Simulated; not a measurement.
# Magnetic state of GaCo from several starts

Aim: find out whether GaCo carries moments, and which collinear order costs least.

Program: an electronic-structure code. Level of theory: LDA; plane-wave spin-polarised DFT, collinear, default PAW files, self-consistent single point. Results are calculated unless marked as measured.

## 1. The starting structure

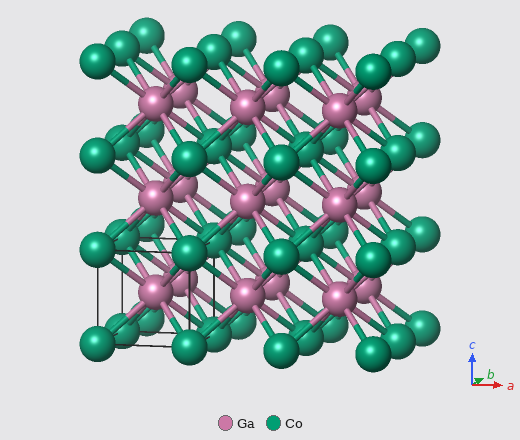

Start, viewed slightly off an axis; gallium pink, cobalt teal. 3×2×3 cells are drawn. Some periodic images of atoms are drawn too.

## 2. Start 1: ferro +

A self-consistent run from these starting moments shows which magnetic state they lead to.

All moments start parallel, the simplest order.

File input.yaml:

```yaml
crystal:
  lattice:
    - [2.878, 0.0, 0.0]
    - [0.0, 2.878, 0.0]
    - [0.0, 0.0, 2.878]
  atoms:
    - { symbol: Ga, position: [0.5, 0.5, 0.5] }
    - { symbol: Co, position: [0.0, 0.0, 0.0], spin: 2.0 }
magnetization:
  spin_polarized: true
kpoints:
  mp_grid: { grid: [16, 16, 16] }
hamiltonian:
  xc: lda
scf:
  occupations: { method: fermi_dirac, width: 0.05 }
  lower_state_search: "off"
checkpoint:
  write: ground.run
  compress: false
  write_wavefunctions: false
  write_every: 100000
```

Started as:

```
> dft run input.yaml --threads 2 --pin off --max-ram 5120MiB --backend cpu --events-out ev --progress --plain --runs-dir out
```

Numbers of over 12 decimals in the logs are rounded to 6 here.

Output:

```text
Engine: dft, aarch64-unknown-linux-gnu
Pseudopotentials: kind: paw
Pseudopotential: Ga, paw, valence charge 13, recommended cutoff 420 eV (normal), Ga.paw
Pseudopotential: Co, paw, valence charge 17, recommended cutoff 420 eV (normal), Co.paw
Functional definition: SPW92
  exchange = slater_x
  correlation = pw_c
Crystal: 2 atoms, lattice volume = 23.838 Å³
Basis set: ecut = 420 eV, 461 PW (Γ)
Bands: 20, of which v1, the nominal top of the filled ones, is band 15 counted from 1 (14 counted from 0)
Symmetry: 48 space group operations
Space group: Pm-3m (ITA 221), of the structure as read, at distance tolerance 2.9e-5 Å
Magnetic group: BNS 221.92 (UNI 1594), of the structure as read, at distance tolerance 2.9e-5 Å
k-points: 165 of 4096
Non-local potential: Ga, projectors of the file, l = 0: 2, l = 1: 2, l = 2: 3, l = 3: 1
Non-local potential: Co, projectors of the file, l = 0: 3, l = 1: 2, l = 2: 3, l = 3: 1
PAW form: soft (Blöchl's): semilocal exchange-correlation on the pseudo side does not see the compensation charge
PAW frozen core: Ga, regenerated for the run's functional, and the local potential with it (the file was generated under x = pbe(κ = 0.804, μ = 0.219515), c = pbe(β = 0.066725))
PAW frozen core: Co, regenerated for the run's functional, and the local potential with it (the file was generated under x = pbe(κ = 0.804, μ = 0.219515), c = pbe(β = 0.066725))
PAW one-centre angular grid: Ga, 590 points (default); XC on 64 Gauss nodes
PAW one-centre angular grid: Co, 590 points (default); XC on 64 Gauss nodes
Initial density: superposition of atomic densities (chi_scale 0.1, normalization cell)
Starting moments: Σ|m| = 2 μB on 1 of 2 sites
Initial wavefunctions: pseudopotential atomic-orbital guess
Functional: x = slater, c = lda
SCF iter   1: F=—  HF=-8770.723746 eV  |F-HF|=—  |Δ(HF+E_count)|=         —  Δρ=1.51e-1 (↑4.92e-2 ↓1.51e-1)  dr2=3.69e0  dr2_m=1.96e0  M=0.698 μB ∫|m|=0.907 μB  β_m=0.30  ethr=3.10e-3  ⟨swp⟩=5.4  Hψ=27574  notcnv=0
preconditioner: auto → none  [metal: Δε(μ)=0.007 eV  Ē_g=14.352 eV  σ=0.050 eV  W_gap=0.04  n_scr=6 (ndim 8)  ℏωp=35.7 eV  f_vac=0.000  D(μ)=1.42/eV (n_scr^D=18)  sad-step TF]
SCF iter   2: F=—  HF=-8770.402743 eV  |F-HF|=—  |Δ(HF+E_count)|=   3.21e-1  Δρ=8.06e-2 (↑8.06e-2 ↓5.78e-2)  dr2=4.21e-1  dr2_m=9.36e-1  M=0.719 μB ∫|m|=0.934 μB  β_m=0.30  ethr=3.10e-3  ⟨swp⟩=2.6  Hψ=13150  notcnv=0  defer=158
SCF iter   3: F=—  HF=-8770.315684 eV  |F-HF|=—  |Δ(HF+E_count)|=   8.71e-2  Δρ=5.92e-2 (↑5.92e-2 ↓5.71e-2)  dr2=1.52e-1  dr2_m=6.99e-1  M=0.618 μB ∫|m|=0.832 μB  β_m=0.30  ethr=1.40e-3  ⟨swp⟩=2.6  Hψ=11625  notcnv=0  defer=146
SCF iter   4: F=—  HF=-8770.298559 eV  |F-HF|=—  |Δ(HF+E_count)|=   1.71e-2  Δρ=5.00e-2 (↑5.00e-2 ↓4.30e-2)  dr2=8.62e-3  dr2_m=4.68e-1  M=0.560 μB ∫|m|=0.767 μB  β_m=0.30  ethr=5.07e-4  ⟨swp⟩=3.1  Hψ=12411  notcnv=0  defer=146
SCF iter   5: F=—  HF=-8770.334450 eV  |F-HF|=—  |Δ(HF+E_count)|=   3.59e-2  Δρ=4.27e-2 (↑4.27e-2 ↓3.94e-2)  dr2=2.44e-3  dr2_m=3.68e-1  M=0.485 μB ∫|m|=0.684 μB  β_m=0.30  ethr=2.87e-5  ⟨swp⟩=2.0  Hψ=13149  notcnv=0  defer=141
SCF iter   6: F=—  HF=-8770.360439 eV  |F-HF|=—  |Δ(HF+E_count)|=   2.60e-2  Δρ=3.69e-2 (↑3.69e-2 ↓3.50e-2)  dr2=1.20e-3  dr2_m=2.82e-1  M=0.425 μB ∫|m|=0.613 μB  β_m=0.30  ethr=8.14e-6  ⟨swp⟩=2.0  Hψ=12943  notcnv=0  defer=139
SCF iter   7: F=—  HF=-8770.377558 eV  |F-HF|=—  |Δ(HF+E_count)|=   1.71e-2  Δρ=3.13e-2 (↑3.10e-2 ↓3.13e-2)  dr2=4.40e-5  dr2_m=2.11e-1  M=0.378 μB ∫|m|=0.553 μB  β_m=0.30  ethr=4.01e-6  ⟨swp⟩=2.4  Hψ=10129  notcnv=0  defer=136
SCF iter   8: F=—  HF=-8770.390251 eV  |F-HF|=—  |Δ(HF+E_count)|=   1.27e-2  Δρ=2.66e-2 (↑2.62e-2 ↓2.66e-2)  dr2=3.05e-5  dr2_m=1.53e-1  M=0.345 μB ∫|m|=0.505 μB  β_m=0.30  ethr=1.47e-7  ⟨swp⟩=2.3  Hψ=11964  notcnv=0  defer=129
SCF iter   9: F=—  HF=-8770.399286 eV  |F-HF|=—  |Δ(HF+E_count)|=   9.04e-3  Δρ=2.26e-2 (↑2.21e-2 ↓2.26e-2)  dr2=5.20e-5  dr2_m=1.09e-1  M=0.319 μB ∫|m|=0.464 μB  β_m=0.30  ethr=1.02e-7  ⟨swp⟩=2.5  Hψ=11869  notcnv=0  defer=129
Mixer restart at iter 9: flushing history
spin-set hold released at iteration 9 (site moments contracting): the magnetisation degrees of freedom join the quasi-Newton model from the next iteration; the mixer history was flushed
[...]
SCF iter  14: F=—  HF=-8770.429506 eV  |F-HF|=—  |Δ(HF+E_count)|=   9.44e-4  Δρ=8.37e-4 (↑4.65e-4 ↓8.37e-4)  dr2=2.21e-5  dr2_m=9.13e-5  M=0.029 μB ∫|m|=0.036 μB  β_m=0.92  ethr=1.02e-7  ⟨swp⟩=2.8  Hψ=12297  notcnv=0  defer=109
SCF iter  15: F=—  HF=-8770.429587 eV  |F-HF|=—  |Δ(HF+E_count)|=   8.03e-5  Δρ=2.43e-4 (↑2.43e-4 ↓1.84e-4)  dr2=2.94e-6  dr2_m=8.87e-6  M=0.009 μB ∫|m|=0.011 μB  β_m=0.79  ethr=7.37e-8  ⟨swp⟩=2.0  Hψ=11052  notcnv=0  defer=108
SCF iter  16: F=—  HF=-8770.429590 eV  |F-HF|=—  |Δ(HF+E_count)|=   3.79e-6  Δρ=1.26e-4 (↑1.26e-4 ↓1.12e-4)  dr2=4.75e-7  dr2_m=2.96e-6  M=0.005 μB ∫|m|=0.006 μB  β_m=0.75  ethr=9.79e-9  ⟨swp⟩=2.0  Hψ=10640  notcnv=0  defer=108
iter 17 did not close the SCF: its close was put off for a magnetic moment that had not settled (scf_convergence_deferred on its scf_iter line)
SCF iter  17: F=-8770.429593 eV  HF=-8770.429593 eV  |F-HF|=1.98e-8  |Δ(HF+E_count)|=   2.70e-6  Δρ=1.56e-5 (↑1.56e-5 ↓6.15e-6)  dr2=2.97e-8  dr2_m=1.87e-8  M=-0.000 μB ∫|m|=0.000 μB  β_m=0.84  ethr=3.33e-10  ⟨swp⟩=1.4  Hψ=20009  notcnv=0
iter 18 did not close the SCF: its close was put off for a magnetic moment that had not settled (scf_convergence_deferred on its scf_iter line)
SCF iter  18: F=-8770.429593 eV  HF=-8770.429593 eV  |F-HF|=1.14e-9  |Δ(HF+E_count)|=   5.31e-9  Δρ=9.39e-6 (↑6.73e-6 ↓9.39e-6)  dr2=8.32e-10  dr2_m=1.41e-8  M=-0.000 μB ∫|m|=0.000 μB  β_m=0.87  ethr=9.90e-11  ⟨swp⟩=1.0  Hψ=17283  notcnv=0
iter 19 did not close the SCF: its close was put off for a magnetic moment that had not settled (scf_convergence_deferred on its scf_iter line)
SCF iter  19: F=-8770.429593 eV  HF=-8770.429593 eV  |F-HF|=5.46e-12  |Δ(HF+E_count)|=   1.27e-8  Δρ=7.35e-7 (↑7.17e-7 ↓7.35e-7)  dr2=1.26e-11  dr2_m=1.11e-10  M=-0.000 μB ∫|m|=0.000 μB  β_m=0.84  ethr=2.77e-12  ⟨swp⟩=1.0  Hψ=20051  notcnv=0
SCF iter  20: F=-8770.429593 eV  HF=-8770.429593 eV  |F-HF|=0.00e0  |Δ(HF+E_count)|=  5.64e-11  Δρ=7.03e-8 (↑6.70e-8 ↓7.03e-8)  dr2=1.19e-12  dr2_m=2.49e-13  M=0.000 μB ∫|m|=0.000 μB  ethr=1.00e-12  ⟨swp⟩=1.1  Hψ=16082  notcnv=0
WARN: the starting moments were not kept: the SCF closed with an absolute magnetisation of 1.3e-6 μB, where they sum to 2 μB in size (1 site). That is at most 0.1 of that sum. Measured as dr2_m measures the in/out step, that magnetisation stands 3.6e-12 eV from none, at or under the dr2_threshold of 1.0e-7 eV: it is no larger than a step whose dr2_m would equal this threshold. The system may hold no moment; this SCF  [...]
SCF 1 converged in 20 iterations: F = -8770.429593 eV  dr2 = 1.19e-12
  greatest PAW one-centre occupation: 1.002 electrons in one spin orbital (limit 2), on the Co atom at site 1 (counted from 0), in its partial waves of l = 1
SCF converged after 20 iterations
Magnetization: 0.0000 μB (15.0000 up, 15.0000 down)
Absolute magnetization: 0.0000 μB (∫|ρ↑−ρ↓|, with the PAW one-centre terms)
Spin contamination: 0.0000 ħ² per cell (⟨S²⟩ above its minimum at these occupations)
Per-site moments (μB) at R_I (Å): [(-6.375604080312549e-10, 1.028124), (1.225470641930777e-6, 1.028124)]
Free energy (F): -8770.429593 eV
Harris-Foulkes:  -8770.429593 eV  (|F-HF|=0.00e0)
Internal energy: -8770.418301 eV  (E = F + TS)
E sigma→0 (E₀):  -8770.423947 eV
Entropy (-TS):   -0.011292 eV (-5.646 meV/atom)
Fermi energy:    16.493261 eV
--- Per-component energies (eV) ---
  E_band       = -225.371170
  E_kinetic    = 573.904063
  E_local      = -4491.498456  (includes V_loc(G=0)·N_el)
  E_nonlocal   = 891.781424
  E_hartree    = 1987.800806
  E_xc         = -227.335396
  E_vxc        = -264.463151  (∫ρ·V_xc dr)
  E_paw        = -3369.600971  (= ΣΔE_a)
  E_vpaw       = -910.696625  (= ΣTr[D̂ρ^β])
  E_aug_tail   = -0.000094  (compensation charges beyond the density's cutoff)
  E_ewald      = -4137.616408
  E_core_change = 2.146731  (= ΣΔE_core)
  E_smearing   = -0.011292  (= −TS)
  E_closure    = -0.000000  (closes the sum)
  Σ components = -8770.429593   (vs F -8770.429593, Δ=0.00e0)
```

Wall time 7.1 s (2 threads of Arm Neoverse V2, shared host); peak memory 0.38 GiB.

The site moment vanishes on all atoms.

The run ends non-magnetic by the rule used here (no moment over 0.15 μB; the largest is 0.000).

## 3. Start 2: antiferro q=(0,1/2,1/2) +−

Wavevectors q are in fractions of the reciprocal vectors of the first cell as typed.

Now an order with opposed moments, at the same cutoff and smearing.

The cell is doubled to 4 atoms to hold this order.

input.yaml, the sections that differ from step 2:

```yaml
crystal:
  lattice:
    - [2.878, 0.0, 0.0]
    - [0.0, 5.756, 0.0]
    - [0.0, 2.878, 2.878]
  atoms:
    - { symbol: Ga, position: [0.5, 0.0, 0.5] }
    - { symbol: Ga, position: [0.5, 0.5, 0.5] }
    - { symbol: Co, position: [0.0, 0.0, 0.0], spin: 2.0 }
    - { symbol: Co, position: [0.0, 0.5, 0.0], spin: -2.0 }
kpoints:
  mp_grid: { grid: [16, 8, 16] }
# magnetization, hamiltonian, scf, checkpoint: as in step 2
```

Output:

```text
[...]
Crystal: 4 atoms, lattice volume = 47.676 Å³
Basis set: ecut = 420 eV, 929 PW (Γ)
Bands: 39, of which v1, the nominal top of the filled ones, is band 30 counted from 1 (29 counted from 0)
Symmetry: 16 space group operations
[...]
k-points: 225 of 2048
[...]
Starting moments: Σ|m| = 4 μB on 2 of 4 sites
Starting magnetic order: antiferromagnet; a translation exchanges its spin sublattices: spin-degenerate at every k-point
[...]
SCF iter   1: F=—  HF=-17541.564954 eV  |F-HF|=—  |Δ(HF+E_count)|=         —  Δρ=1.05e-1 (↑1.05e-1 ↓1.05e-1)  dr2=7.09e0  dr2_m=3.31e0  M=0.000 μB ∫|m|=1.884 μB  β_m=0.30  ethr=3.10e-3  ⟨swp⟩=5.3  Hψ=30320  notcnv=0  defer=74
[...]
spin=Collinear: Kerker preconditioning applied to the charge; magnetization (m = ρ↑ − ρ↓) channel mixes plain (no charge-response kernel on spin).
SCF iter   2: F=—  HF=-17540.901787 eV  |F-HF|=—  |Δ(HF+E_count)|=   6.63e-1  Δρ=6.59e-2 (↑6.59e-2 ↓6.59e-2)  dr2=8.29e-1  dr2_m=1.61e0  M=0.000 μB ∫|m|=1.922 μB  β_m=0.30  ethr=3.10e-3  ⟨swp⟩=3.2  Hψ=16413  notcnv=0  defer=542
[...]
SCF iter  20: F=-17540.859186 eV  HF=-17540.859186 eV  |F-HF|=5.86e-10  |Δ(HF+E_count)|=   1.16e-9  Δρ=7.38e-7 (↑7.38e-7 ↓7.38e-7)  dr2=5.95e-10  dr2_m=1.98e-11  M=0.000 μB ∫|m|=0.000 μB  ethr=2.50e-11  ⟨swp⟩=1.0  Hψ=19819  notcnv=0
[...]
SCF 1 converged in 20 iterations: F = -17540.859186 eV  dr2 = 5.95e-10
[...]
SCF converged after 20 iterations
Magnetization: 0.0000 μB (30.0000 up, 30.0000 down)
Absolute magnetization: 0.0000 μB (∫|ρ↑−ρ↓|, with the PAW one-centre terms)
[...]
Per-site moments (μB) at R_I (Å): [(7.008976254560511e-17, 1.028124), (-7.008976254560511e-17, 1.028124), (-1.0536660143361373e-7, 1.028124), (1.0536660143361373e-7, 1.028124)]
Free energy (F): -17540.859186 eV
[...]
Internal energy: -17540.836602 eV  (E = F + TS)
E sigma→0 (E₀):  -17540.847894 eV
Entropy (-TS):   -0.022584 eV (-5.646 meV/atom)
Fermi energy:    16.493251 eV
[...]
```

It took 17 s on 2 threads; peak memory 0.7 GiB.

The site moment vanishes on all atoms.

The run ends non-magnetic by the rule used here (no moment over 0.15 μB; the largest is 0.000).

## 4. Summary of results

| Item | Value |
| --- | --- |
| lowest state found | non-magnetic |
| starts that kept a moment | 0 of 2 |

**Reading.** None of the 2 starts keeps a moment, so these runs find no magnetism at this level; orders in larger cells may still exist. The runs' energies spread over under 0.001 meV an atom.

What this leaves open: Only free energies at a smearing of 0.05 eV are compared; with states at the Fermi level the differences shift at zero width. Only 1 distinct collinear end states were compared; further patterns, canted and longer-period orders are not in the ranking. The cell is a database entry; whether it is the phase that this substance takes at low temperature was not checked, so the results belong to this structure alone. The program's own search for lower states was off in the run that this rests on.

[Logs and program files are shortened in this print: banners, set-up blocks, solver, clock and traceback lines can be left out without a mark of their own.]

[Logs are printed without paths, hosts, clocks, repeated set-up lines and the standing remarks that a program may print on its own settings, such as how far it seeks lower states.]

[Hosts, paths, dates, database ids (printed as entryN), source tags and the programs' standing remarks are cut or masked in the printed files.]

[Where a cell is said to come from a database of computed structures, the database is the Materials Project.]
